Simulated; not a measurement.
## La2O3 (P-3m1): pressure against volume, fitted and tested on a withheld row

System: La2O3 (P-3m1), 3 O and 2 La in the cell. From the study “Phonons of La2O3 (P-3m1) against volume”.

Method: DFT PBE, scalar-relativistic, plane waves, PAW; PAW set soft_1. Settings shared by all rows: cutoff 420 eV, 9×9×4 k-mesh. Spin-orbit coupling is left out, which can matter for the heavy elements here. Only the zone centre was solved, so an instability at another wavevector cannot show here.

Each row is one cell with its response, relaxed at fixed volume as far as symmetry leaves anything free; energies are extrapolated to zero smearing, and E0 is that at rest; the axis is the Cartesian z axis of the cell; shape and atoms are relaxed in each cell where symmetry leaves them free.

Computed values, one withheld:

```csv
volume (Å³/atom),pressure (GPa)
14.978,13.86
15.311,10.55
15.644,7.54
15.977,4.79
16.31,2.29
16.476,1.11
16.643,0.00
16.975,?
17.308,-3.96
17.641,-5.67
```

Q: What pressure should the row at volume = 16.975 Å³/atom hold? Fit a suitable law to the other rows.

**Law.** The bulk modulus is B = −dP/d ln V, and it changes with volume, so the pressure is fitted as a parabola in u = ln(V/16.476). In symbols, P = c0 + c1 u + c2 u², with pressure in GPa.

**Fit.** Least squares on 9 rows gives c0 = 1.1093, c1 = -113.462 and c2 = 211.014.

```csv
volume (Å³/atom),u,computed,fit,computed − fit
14.978,-0.095322,13.86,13.842,0.018
15.311,-0.073333,10.55,10.565,-0.015
15.644,-0.051817,7.54,7.555,-0.015
15.977,-0.030755,4.79,4.798,-0.008
16.31,-0.010126,2.29,2.280,0.010
16.476,0,1.11,1.109,0.001
16.643,0.010085,0.00,-0.013,0.013
17.308,0.049264,-3.96,-3.968,0.008
17.641,0.068321,-5.67,-5.658,-0.012
```

At V = 16.476, where u = 0, the slope gives B = −dP/d ln V = 113 GPa. The fit crosses zero pressure at u = 0.00996, V = 16.64 Å³/atom.

**Prediction.** At volume = 16.975 Å³/atom, u = 0.029837, so the law predicts -2.088 GPa. The computed value is -2.07 GPa, 0.018 above the prediction. The row lies between fitted rows, so this is an interpolation. The miss is 1.5 times the rms residual of the fit, 0.012.

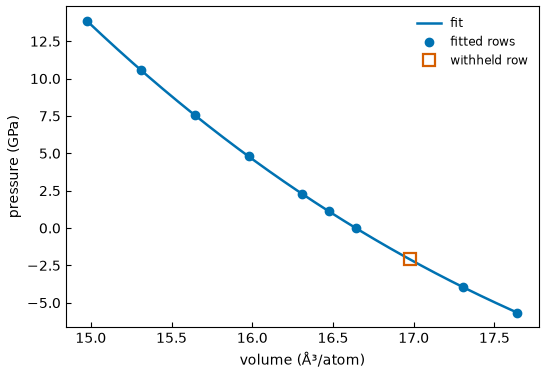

The rows, the fitted law and the withheld row.

Measured cost of this study's runs, whether or not they are used above (PBE, La2O3, 5 atoms, k-mesh 9×9×4, cutoff 420 eV), all on 4 threads of Intel Xeon 6975P-C (Granite Rapids), shared host:

| run | runs | wall time |
| --- | --- | --- |
| cell relaxation | 11 | 2.4 to 11 s each |
| DFPT phonons and Raman tensors | 1 | 3.3 min |
| DFPT phonons | 9 | 48 to 59 s each |

[Logs are printed without paths, hosts, clocks, repeated set-up lines and the standing remarks that a program may print on its own settings, such as how far it seeks lower states.]

[Hosts, paths, dates, database ids (printed as entryN), source tags and the programs' standing remarks are cut or masked in the printed files.]
